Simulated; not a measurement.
# C₂H₅AlBrF: a spread of methods and bases, part 2 of 2

Gaussian basis; the settings change from run to run. The steps go on from the part before.

**7. wB97M-V/cc-pVDZ**

Set apart from the defaults: atoms shaken by 0.03 Å.

Contents of in.yaml:

```yaml
crystal:
  periodic: [false, false, false]
  atoms:
    - {symbol: C, position_ang: [-0.374581, 0.687240, 1.080240]}
    - {symbol: C, position_ang: [0.657822, 0.299486, -0.019007]}
    - {symbol: Al, position_ang: [0.092893, -0.976417, -1.247665]}
    - {symbol: F, position_ang: [1.097193, -1.469666, -2.514371]}
    - {symbol: Br, position_ang: [-1.947525, -1.987585, -1.336305]}
    - {symbol: H, position_ang: [0.020202, 1.442274, 1.759010]}
    - {symbol: H, position_ang: [-1.322635, 1.066077, 0.623394]}
    - {symbol: H, position_ang: [-0.730316, -0.150369, 1.672396]}
    - {symbol: H, position_ang: [1.022340, 1.189697, -0.549622]}
    - {symbol: H, position_ang: [1.555939, -0.074922, 0.506640]}
basis:
  gaussian: {orbitals: cc-pVDZ}
hamiltonian: {xc: {name: wB97M-V}}
output: {forces: true}
```

The run is started by

```console
$ dft run in.yaml --threads 4 --pin off --events-out ev --progress --plain --max-ram 10444MiB
```

Log, cut to the lines that bear on the results:

```text
Functional definition: wB97M-V
  name "wB97M-V"
  cite "Mardirossian & Head-Gordon, J. Chem. Phys. 144, 214110 (2016) doi:10.1063/1.4952647"
  cite "Becke, J. Chem. Phys. 107, 8554 (1997) doi:10.1063/1.475007"
  cite "Vydrov & Van Voorhis, J. Chem. Phys. 133, 244103 (2010) doi:10.1063/1.3521275"
  # Of w^i u^j: cxij and so on, Table III.
[...]
  gx(w, u) = 1 - cx + cx01*u + cx10*w
  gss(w, u) = css00 + css04*u^4 + css10*w + css20*w^2 + css43*w^4*u^3
  gos(w, u) = cos00 + cos10*w + (cos20 + cos21*u)*w^2 + (cos60 + cos61*u)*w^6
[...]
      + integral(e_c_pw_mod_opposite_spin*gos(b97_w_opposite, b97_u_opposite)) + vv10(b, c)
1101 factors; integrals over basis functions are off by at most 9.4e-4 eV
316 factors; integrals over basis functions are off by at most 3.8e-6 eV
[...]
Atom 0 at    -0.374581     0.687240     1.080240 Å, force    -0.644766     0.300383    -1.189968 eV/Å
Atom 1 at     0.657822     0.299486    -0.019007 Å, force     0.122429     0.819413     1.911527 eV/Å
Atom 2 at     0.092893    -0.976417    -1.247665 Å, force    -0.529971    -1.074780    -1.165899 eV/Å
Atom 3 at     1.097193    -1.469666    -2.514371 Å, force     0.083711     0.003331     0.006732 eV/Å
Atom 4 at    -1.947525    -1.987585    -1.336305 Å, force     0.126419     0.124601     0.128683 eV/Å
Atom 5 at     0.020202     1.442274     1.759010 Å, force     0.070054     0.256112     0.174200 eV/Å
Atom 6 at    -1.322635     1.066077     0.623394 Å, force     0.545032     0.123906     0.175947 eV/Å
Atom 7 at    -0.730316    -0.150369     1.672396 Å, force     0.205539    -0.576420     0.287165 eV/Å
Atom 8 at     1.022340     1.189697    -0.549622 Å, force    -0.064343     0.152716    -0.125214 eV/Å
Atom 9 at     1.555939    -0.074922     0.506640 Å, force     0.085897    -0.129262    -0.203172 eV/Å
Dipole moment:     0.120732     0.373738     0.446434 e Å
```

It took 7.5 s on 4 threads of Arm Neoverse V2, shared host.

Largest force 2.083 eV/Å, dipole 2.86 D.

**8. wB97M-V/def2-mTZVPP**

This run has finite nuclei.

Contents of in.yaml:

```yaml
crystal:
  periodic: [false, false, false]
  atoms:
    - {symbol: C, position_ang: [-0.391949, 0.669744, 1.074056]}
    - {symbol: C, position_ang: [0.650304, 0.305736, 0.018469]}
    - {symbol: Al, position_ang: [0.100344, -1.005041, -1.300674]}
    - {symbol: F, position_ang: [1.130855, -1.488372, -2.489779]}
    - {symbol: Br, position_ang: [-1.942201, -1.947604, -1.311446]}
    - {symbol: H, position_ang: [-0.005702, 1.412267, 1.777637]}
    - {symbol: H, position_ang: [-1.296433, 1.084721, 0.623437]}
    - {symbol: H, position_ang: [-0.701254, -0.202189, 1.654952]}
    - {symbol: H, position_ang: [0.974749, 1.197223, -0.532587]}
    - {symbol: H, position_ang: [1.564286, -0.077684, 0.488836]}
basis:
  gaussian: {orbitals: def2-mTZVPP, nuclear_model: gaussian}
hamiltonian: {xc: {name: wB97M-V}}
```

The command is unchanged.

Log, cut to the lines that bear on the results:

```text
Functional definition: wB97M-V
  name "wB97M-V"
  cite "Mardirossian & Head-Gordon, J. Chem. Phys. 144, 214110 (2016) doi:10.1063/1.4952647"
  cite "Becke, J. Chem. Phys. 107, 8554 (1997) doi:10.1063/1.475007"
  cite "Vydrov & Van Voorhis, J. Chem. Phys. 133, 244103 (2010) doi:10.1063/1.3521275"
  # Of w^i u^j: cxij and so on, Table III.
[...]
  gx(w, u) = 1 - cx + cx01*u + cx10*w
  gss(w, u) = css00 + css04*u^4 + css10*w + css20*w^2 + css43*w^4*u^3
  gos(w, u) = cos00 + cos10*w + (cos20 + cos21*u)*w^2 + (cos60 + cos61*u)*w^6
[...]
      + integral(e_c_pw_mod_opposite_spin*gos(b97_w_opposite, b97_u_opposite)) + vv10(b, c)
1439 factors; their error is unknown
319 factors; integrals over basis functions are off by at most 7.4e-6 eV
[...]
mean field -81515.29850249 eV, -2995.6319669126 hartree, gradient 4.2e-5 eV, S^2 0.000000; 0 other end points of the search recorded, 0 dependent functions left out
reference -81515.29855096 eV, -2995.6319686938 hartree; 37, 37 occupied and 108, 108 virtual orbitals, 1439 factors
Total energy: -81515.29855096 eV, -2995.6319686938 hartree
```

Run time: 6.5 s. Hardware: 4 threads of Arm Neoverse V2, shared host.

**9. B3LYP5/def2-TZVP**

This run has atoms shaken by 0.15 Å.

Contents of in.yaml:

```yaml
crystal:
  periodic: [false, false, false]
  atoms:
    - {symbol: C, position_ang: [-0.389449, 0.725278, 1.153883]}
    - {symbol: C, position_ang: [0.642246, 0.118034, 0.053205]}
    - {symbol: Al, position_ang: [0.184017, -1.058709, -1.152660]}
    - {symbol: F, position_ang: [0.941341, -1.565482, -2.581319]}
    - {symbol: Br, position_ang: [-2.139499, -1.940422, -1.076053]}
    - {symbol: H, position_ang: [0.140565, 1.325121, 1.698763]}
    - {symbol: H, position_ang: [-1.300590, 1.060067, 0.725532]}
    - {symbol: H, position_ang: [-0.508584, -0.203472, 1.746090]}
    - {symbol: H, position_ang: [0.798882, 1.102790, -0.853551]}
    - {symbol: H, position_ang: [1.460964, -0.112383, 0.575377]}
basis:
  gaussian: {orbitals: def2-TZVP}
hamiltonian: {xc: {name: B3LYP5}}
output: {forces: true}
```

Launched as before.

Log, cut to the lines that bear on the results:

```text
Functional definition: B3LYP5
  name "B3LYP5"
  cite "Stephens, Devlin, Chabalowski & Frisch, J. Phys. Chem. 98, 11623 (1994) doi:10.1021/j100096a001"
  cite "Becke, Phys. Rev. A 38, 3098 (1988) doi:10.1103/PhysRevA.38.3098"
  cite "Lee, Yang & Parr, Phys. Rev. B 37, 785 (1988) doi:10.1103/PhysRevB.37.785"
  cite "Vosko, Wilk & Nusair, Can. J. Phys. 58, 1200 (1980) doi:10.1139/p80-159"
[...]
1408 factors; their error is unknown
[...]
mean field -81513.87288525 eV, -2995.5795764454 hartree, gradient 2.8e-5 eV, S^2 0.000000; 0 other end points of the search recorded, 0 dependent functions left out
[...]
reference -81513.87316026 eV, -2995.5795865519 hartree; 37, 37 occupied and 171, 171 virtual orbitals, 1408 factors
Total energy: -81513.87316026 eV, -2995.5795865519 hartree
Atom 0 at    -0.389449     0.725278     1.153883 Å, force    -0.477331    -6.267628    -3.497654 eV/Å
Atom 1 at     0.642246     0.118034     0.053205 Å, force    -3.073812     6.639929    -0.980905 eV/Å
Atom 2 at     0.184017    -1.058709    -1.152660 Å, force    -2.915136    -3.729164    -3.820625 eV/Å
Atom 3 at     0.941341    -1.565482    -2.581319 Å, force    -0.272868     0.438719     1.154932 eV/Å
Atom 4 at    -2.139499    -1.940422    -1.076053 Å, force     1.552679     0.531733    -0.060233 eV/Å
Atom 5 at     0.140565     1.325121     1.698763 Å, force     2.539636     4.117136     3.034145 eV/Å
Atom 6 at    -1.300590     1.060067     0.725532 Å, force    -0.682060     0.416543    -0.081943 eV/Å
Atom 7 at    -0.508584    -0.203472     1.746090 Å, force    -0.808624     0.692563     0.149432 eV/Å
Atom 8 at     0.798882     1.102790    -0.853551 Å, force     0.328822    -2.571656     2.565702 eV/Å
Atom 9 at     1.460964    -0.112383     0.575377 Å, force     3.808693    -0.268175     1.537148 eV/Å
Dipole moment:     0.487458     0.480915     0.536659 e Å
```

Wall time 3.7 s (4 threads of Arm Neoverse V2, shared host); peak memory 0.61 GiB.

Largest force 7.382 eV/Å, dipole 4.18 D.

**10. wPBEh/def2-TZVP**

Set apart from the defaults: atoms shaken by 0.15 Å.

Contents of in.yaml:

```yaml
crystal:
  periodic: [false, false, false]
  atoms:
    - {symbol: C, position_ang: [-0.390807, 0.509106, 1.196529]}
    - {symbol: C, position_ang: [0.828354, 0.434772, -0.036779]}
    - {symbol: Al, position_ang: [-0.013806, -0.795577, -1.335054]}
    - {symbol: F, position_ang: [1.098180, -1.672991, -2.302427]}
    - {symbol: Br, position_ang: [-1.848957, -1.939229, -1.152345]}
    - {symbol: H, position_ang: [0.067203, 1.208406, 1.898982]}
    - {symbol: H, position_ang: [-1.410570, 1.030935, 0.599460]}
    - {symbol: H, position_ang: [-0.486152, -0.280625, 1.749084]}
    - {symbol: H, position_ang: [0.986139, 1.416797, -0.438403]}
    - {symbol: H, position_ang: [1.678674, -0.005914, 0.546219]}
basis:
  gaussian: {orbitals: def2-TZVP}
hamiltonian: {xc: {name: wPBEh}}
```

Launched as before.

Log, cut to the lines that bear on the results:

```text
Functional definition: wPBEh
  name "wPBEh"
  cite "Heyd, Scuseria & Ernzerhof, J. Chem. Phys. 118, 8207 (2003) doi:10.1063/1.1564060"
  cite "Krukau, Vydrov, Izmaylov & Scuseria, J. Chem. Phys. 125, 224106 (2006) doi:10.1063/1.2404663"
  cite "Heyd & Scuseria, J. Chem. Phys. 120, 7274 (2004) doi:10.1063/1.1668634"
  cite "Ernzerhof & Perdew, J. Chem. Phys. 109, 3313 (1998) doi:10.1063/1.476928"
  cite "Perdew, Burke & Ernzerhof, Phys. Rev. Lett. 77, 3865 (1996) doi:10.1103/PhysRevLett.77.3865"
  parent pbe
[...]
1428 factors; their error is unknown
99 factors; integrals over basis functions are off by at most 3.9e-7 eV
[...]
mean field -81504.25305190 eV, -2995.2260540906 hartree, gradient 4.8e-5 eV, S^2 0.000000; 0 other end points of the search recorded, 0 dependent functions left out
reference -81504.25309525 eV, -2995.2260556836 hartree; 37, 37 occupied and 171, 171 virtual orbitals, 1428 factors
Total energy: -81504.25309525 eV, -2995.2260556836 hartree
```

It took 3.1 s on 4 threads of Arm Neoverse V2, shared host; peak memory 0.52 GiB.

**11. The runs in one table**

| level | charge | multiplicity | geometry | functions | energy (eV) | time |
| --- | --- | --- | --- | --- | --- | --- |
| PBEsol/cc-pVTZ-DK | 0 | 1 | relaxed | 237 | -82313.830 | 3 s |
| B97/pcseg-2 | 0 | 1 | relaxed | 237 | -81517.733 | 41 s |
| B2PLYP/x2c-TZVPPall | 0 | 1 | shaken | 253 | -82381.323 | 7 s |
| revPBE0/6-31G | 0 | 1 | relaxed | 79 | -82195.491 | 1.1 s |
| revPBE/ANO-RCC-VTZP | 0 | 1 | shaken | 237 | -82401.777 | 7 s |
| wB97M-V/cc-pVDZ | 0 | 1 | shaken | 112 | -81512.780 | 7.5 s |
| wB97M-V/def2-mTZVPP | 0 | 1 | relaxed | 145 | -81515.299 | 6.5 s |
| B3LYP5/def2-TZVP | 0 | 1 | shaken | 208 | -81513.873 | 3.7 s |
| wPBEh/def2-TZVP | 0 | 1 | shaken | 208 | -81504.253 | 3.1 s |

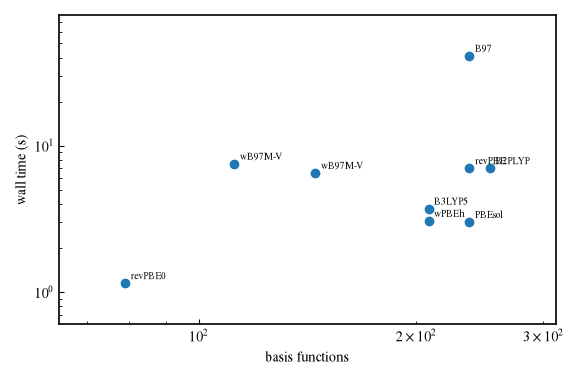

Wall time against the number of basis functions (shared host).

**12. Results**

What follows sums up all 2 parts.

| quantity | value |
| --- | --- |
| runs | 9 |
| quickest | revPBE0/6-31G, 1.1 s |
| slowest | B97/pcseg-2, 41 s |
| spread of total energies, same state and geometry | 798.5 eV |
| dipole, same state and geometry | 2.25 to 2.30 D |

**Reading.** B97/pcseg-2 took 36 times as long as revPBE0/6-31G. The jobs differ in tasks and options as well as level. Total energies at one charge and spin differ by 799 eV between levels, so only differences within one level mean anything. Some of these runs are scalar-relativistic and others not, which shifts the totals of all-electron atoms past neon by eV; core potentials, where a basis has them, take the core out of the total altogether. At the PBE0-D4/def2-TZVP geometry and in the same state, runs without warnings or point charges leave forces up to 0.65 eV/Å (PBEsol/cc-pVTZ-DK), against 18.1 eV/Å where the atoms were moved.
